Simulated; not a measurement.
**NbRu$_{3}$: 5 runs along one coordinate**

System: NbRu$_{3}$ (P-6m2, 4 atoms in the cell).
Method: Kohn-Sham DFT of a periodic cell, PBEsol, all-electron LAPW, scalar-relativistic, no spin polarisation.

The 5 runs differ only in the geometry, by a strain of the cell at fixed fractional positions. Against run 3, the strain is εzz = η. The structure derives from a Materials Project entry.

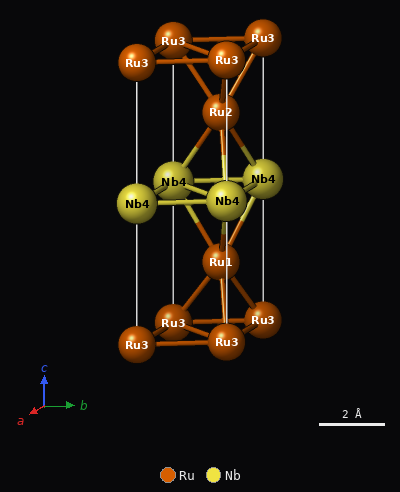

Figure 1. The structure of run 3 (ball-and-stick view of the cell of the calculation, seen slightly off an axis; atoms are numbered from 1 in the order of the input). An atom can appear more than once, as a periodic image.

### Input of run 3
```yaml
crystal:
  lattice:
    - [2.7750604702, 0.0, 0.0]
    - [-1.3875302351, 2.4032728643, 0.0]
    - [0.0, 0.0, 9.013267]
  atoms:
    - { symbol: Ru, position: [0.3333333333, 0.6666666667, 0.235094] }
    - { symbol: Ru, position: [0.3333333333, 0.6666666667, 0.764906] }
    - { symbol: Ru, position: [0.0, 0.0, 0.0] }
    - { symbol: Nb, position: [0.0, 0.0, 0.5] }
kpoints:
  mp_grid: { grid: [11, 11, 3] }
scf:
  occupations: { method: fermi_dirac, width: 0.05 }
hamiltonian:
  xc: pbesol
  pseudopotentials: { kind: all_electron, lapw: { basis_error: 0.002 } }
output:
  forces: true
  stress: true
  eigenvalues: true
```

Command:
```bash
dft run input.yaml --threads 2 --pin off --max-ram 8192MiB --backend cpu --events-out ev --progress --plain --runs-dir out
```

Run 4 differs from it as follows:
```diff
-    - [0.0, 0.0, 9.013267]
+    - [0.0, 0.0, 9.19353234]
```

### Results, with one run withheld

| run | strain parameter η (%) | free energy per atom, from the lowest run given (meV) | pressure (GPa) |
| --- | --- | --- | --- |
| 1 | −4.0000 | 6.66 | −0.79 |
| 2 | −2.0000 | 0.00 | −7.00 |
| 3 | 0.0000 | 13.47 | −12.31 |
| 4 | 2.0000 | ? | ? |
| 5 | 4.0000 | 91.20 | −20.58 |

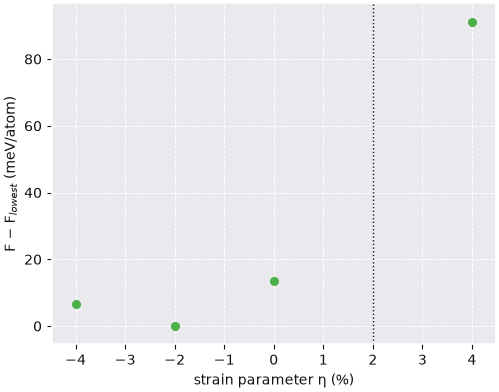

Figure 2. Free energy per atom of the runs given; the dotted line marks run 4.

Estimate the energy of run 4 from the others.

A quadratic polynomial in the coordinate, fitted to the 4 runs given, misses them by at most 0.70 meV per atom. With x = η + 0.5000, it reads F = 8.2017 + 8.3676 x + 2.2435 x² (meV per atom). At run 4 it gives 43.14 meV per atom, and the run itself gives 44.71. The fit has its minimum at η = −2.3649 %. The fit misses that run by 1.57 meV per atom.

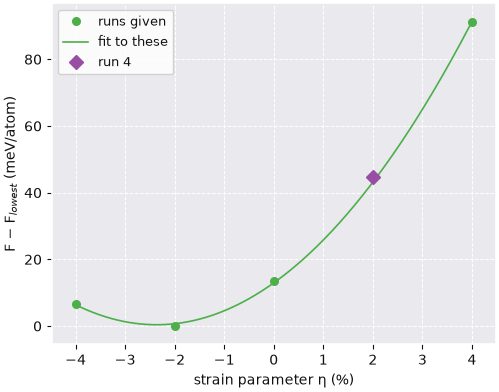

Figure 3. The fit and the withheld run.

### Output, shortened to warnings, some set-up lines, iterations and results (run 4)
```
Basis set: ecut = 252.5653358633421 eV, 587 PW (Γ), exchange–correlation at level 2
Symmetry: 12 space group operations
k-points: 32 of 363 (time reversal used)
Initial density: superposition of atomic densities (chi_scale 0.1, normalization cell, long waves of neutral atoms (reshape's long-wave potential 2.46 eV rms, cloud 3.10 Å wide))
[...]
SCF iter   1: F=—  HF=-473590.549469 eV  |F-HF|=—  |Δ(HF+E_count)|=         —  Δρ=6.06e-2  dr2=9.05e0  ethr=8.45e-3  ⟨swp⟩=2.0  Hψ=13006  notcnv=0
SCF iter   2: F=—  HF=-473588.993823 eV  |F-HF|=—  |Δ(HF+E_count)|=    1.56e0  Δρ=5.60e-2  dr2=2.06e1  ethr=8.45e-3  ⟨swp⟩=2.1  Hψ=5731  notcnv=0
SCF iter   3: F=—  HF=-473587.692588 eV  |F-HF|=—  |Δ(HF+E_count)|=    1.30e0  Δρ=2.27e-2  dr2=1.01e0  ethr=8.45e-3  ⟨swp⟩=2.0  Hψ=5728  notcnv=0
SCF iter   4: F=—  HF=-473587.681459 eV  |F-HF|=—  |Δ(HF+E_count)|=         —  Δρ=2.24e-2  dr2=7.86e-1  ethr=9.41e-4  ⟨swp⟩=2.0  Hψ=6440  notcnv=0
SCF iter   5: F=—  HF=-473587.561606 eV  |F-HF|=—  |Δ(HF+E_count)|=   1.20e-1  Δρ=9.54e-3  dr2=9.86e-2  ethr=7.34e-4  ⟨swp⟩=2.0  Hψ=5567  notcnv=0
SCF iter   6: F=—  HF=-473587.554738 eV  |F-HF|=—  |Δ(HF+E_count)|=   6.87e-3  Δρ=4.08e-3  dr2=1.36e-2  ethr=9.22e-5  ⟨swp⟩=2.0  Hψ=6140  notcnv=0
SCF iter   7: F=—  HF=-473587.555346 eV  |F-HF|=—  |Δ(HF+E_count)|=   6.08e-4  Δρ=9.67e-4  dr2=1.03e-3  ethr=9.62e-7  ⟨swp⟩=2.0  Hψ=10392  notcnv=0
SCF iter   8: F=—  HF=-473587.555314 eV  |F-HF|=—  |Δ(HF+E_count)|=   3.19e-5  Δρ=3.21e-4  dr2=2.78e-4  ethr=9.62e-7  ⟨swp⟩=2.0  Hψ=6140  notcnv=0
SCF iter   9: F=—  HF=-473587.555312 eV  |F-HF|=—  |Δ(HF+E_count)|=   2.43e-6  Δρ=1.89e-4  dr2=2.45e-4  ethr=2.60e-7  ⟨swp⟩=2.0  Hψ=6140  notcnv=0
SCF iter  10: F=—  HF=-473587.555301 eV  |F-HF|=—  |Δ(HF+E_count)|=   1.12e-5  Δρ=3.99e-5  dr2=8.55e-6  ethr=2.29e-7  ⟨swp⟩=2.0  Hψ=6140  notcnv=0
SCF iter  11: F=—  HF=-473587.555301 eV  |F-HF|=—  |Δ(HF+E_count)|=   3.11e-7  Δρ=2.11e-5  dr2=2.33e-6  ethr=8.00e-9  ⟨swp⟩=2.0  Hψ=6140  notcnv=0
SCF iter  12: F=-473587.555300 eV  HF=-473587.555300 eV  |F-HF|=9.39e-8  |Δ(HF+E_count)|=   7.39e-8  Δρ=4.65e-6  dr2=8.43e-8  ethr=2.18e-9  ⟨swp⟩=2.0  Hψ=6140  notcnv=0
SCF 1 converged in 12 iterations: F = -473587.555300 eV  dr2 = 8.43e-8
SCF converged after 12 iterations
Free energy (F): -473587.555300 eV
Harris-Foulkes:  -473587.555300 eV  (|F-HF|=9.39e-8)
Internal energy: -473587.526283 eV  (E = F + TS)
E sigma→0 (E₀):  -473587.540792 eV
Entropy (-TS):   -0.029018 eV (-7.254 meV/atom)
Fermi energy:    22.641235 eV
--- Per-component energies (eV) ---
  E_band       = -11222.705095
  E_kinetic    = 491864.140031
  E_xc         = -13914.037977
  E_electrostatic = -951537.628336  (all electrons and nuclei)
  E_smearing   = -0.029018  (= −TS)
  E_closure    = 0.000000  (closes the sum)
  E_atoms      = -473546.542700  (free atoms, spherical and without spin; not in F)
  Σ components = -473587.555300   (vs F -473587.555300, Δ=0.00e0)
  Basis errors (estimates in eV, not in F): energy 4.1e-4 per atom: plane waves 3.5e-4 (1.8e-4 summed), levels above the bands 3.7e-93, relativity 1.7e-8, radial functions 5.8e-5, core shells 8.6e-7; eigenvalues (radial functions only) 2.1e-6; not estimated: angular momenta, meshes, grids; target …
--- Forces (eV/Å), atoms counted from 1 ---
  atom   1  Ru    -0.00000000    -0.00000000    -0.45681329
  atom   2  Ru    -0.00000000    -0.00000000     0.45681329
  atom   3  Ru     0.00000000     0.00000000     0.00000000
  atom   4  Nb     0.00000000     0.00000000     0.00000000
  max |Σ_I F_I| component: 1.11e-16 eV/Å
--- Stress (GPa, compression-positive) ---
      -14.742364      -0.000000       0.000000
       -0.000000     -14.742364       0.000000
        0.000000       0.000000     -20.923191
  P = ⅓ Tr σ = -16.8026 GPa (-168.026 kbar)
```

Time and hardware: 5 timed runs behind this (PBEsol single point; inputs of 4 atoms) took 51 to 56 s of wall time each (median 55 s), on 2 threads of Arm Neoverse V1. The hosts were shared with other jobs. The program was a development build.
